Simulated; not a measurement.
# LaAg, mode at q = (0, -0.5, -0.5) of 23.2i cm⁻¹, pattern of space group no. 65: energy from the parent against largest atomic shift, fitted and tested on a withheld row

System: LaAg, mode at q = (0, -0.5, -0.5) of 23.2i cm⁻¹, pattern of space group no. 65, 2 La and 2 Ag in the cell. Cell as run: a = 3.753, b = 5.307, c = 5.307 Å, angles 90.0, 90.0, 90.0°, 4 atoms. From the study “LaAg (Pm-3m): following an unstable mode”.

Method: DFT PBEsol, scalar-relativistic, plane waves, PAW; PAW set soft_1. Settings shared by all rows: cutoff 420 eV, Methfessel-Paxton occupations, smearing width 0.2 eV. Each path keeps the symmetry of its pattern, so a lower phase may lie along a pattern not tried. Spin-orbit coupling is left out, which can matter for the heavy elements here. A phonon run warned that its eigensolver left some bands unconverged in a pass.

Computed values, one withheld:

| largest atomic shift (Å) | energy from the parent (meV/atom) |
| --- | --- |
| 0 | 0.00 |
| 0.04 | -0.12 |
| 0.08 | -0.50 |
| 0.14 | -1.52 |
| 0.22 | -3.51 |
| 0.32 | -4.89 |
| 0.45 | ? |

What energy from the parent should the row at largest atomic shift = 0.45 Å hold? Fit a suitable law to the other rows.

**Law.** Measured from the parent, where it is zero, the energy is expanded in even powers of the amplitude, as for a mode whose two signs are alike. In symbols, E = c2 u² + c4 u⁴ + c6 u⁶, with energy from the parent in meV/atom.

**Fit.** Least squares on 5 rows gives c2 = -77.7099, c4 = -58.9293 and c6 = 3432.31.

| largest atomic shift (Å) | computed | fit | computed − fit |
| --- | --- | --- | --- |
| 0.04 | -0.12 | -0.124 | 0.004 |
| 0.08 | -0.50 | -0.499 | -0.001 |
| 0.14 | -1.52 | -1.520 | 0.000 |
| 0.22 | -3.51 | -3.510 | 0.000 |
| 0.32 | -4.89 | -4.890 | 0.000 |

The quadratic term is negative, so the parent is unstable along this mode; the fit's minimum lies at u = 0.305 Å, 4.98 meV/atom down.

**Prediction.** At largest atomic shift = 0.45 Å the law predicts 10.348 meV/atom. The computed value is 8.09 meV/atom, 2.258 below the prediction (21.8 % of it). The row lies beyond the fitted rows, so this is an extrapolation. The miss is 1100 times the rms residual of the fit, 0.002.

So the prediction fails: the law follows the fitted rows but not this one.

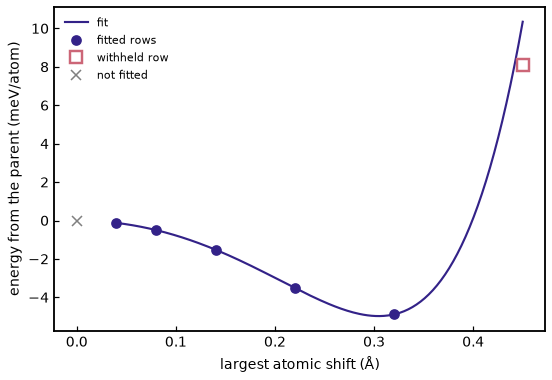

The rows, the fitted law and the withheld row.

Wall times in the study that this comes from, which may hold more runs than are used here (PBEsol, LaAg, cutoff 420 eV), all on 4 threads of Arm Neoverse V2, shared host:

| run | atoms | k-mesh | q-mesh | runs | wall time |
| --- | --- | --- | --- | --- | --- |
| SCF | 2 | 6×6×6 | – | 1 | 0.63 s |
| cell relaxation | 2 | 12×12×12 | – | 2 | 3.5 to 5.6 s each |
| DFPT phonons | 2 | 12×12×12 | – | 1 | 18 s |
| DFPT phonons | 2 | 12×12×12 | 4×4×4 | 3 | 7.4 to 7.6 min each |
| SCF | 2 | 12×12×12 | – | 2 | 2.4 to 2.9 s each |
| SCF | 4 | 12×8×8 | – | 14 | 9.6 to 16 s each |
| cell relaxation | 4 | 12×8×8 | – | 1 | 1.8 min |
| cell relaxation | 4 | 8×12×8 | – | 1 | 29 s |
| DFPT phonons | 4 | 8×12×8 | – | 1 | 2.1 min |

[Hosts, paths, dates, database ids (printed as entryN), source tags and the programs' standing remarks are cut or masked in the printed files.]
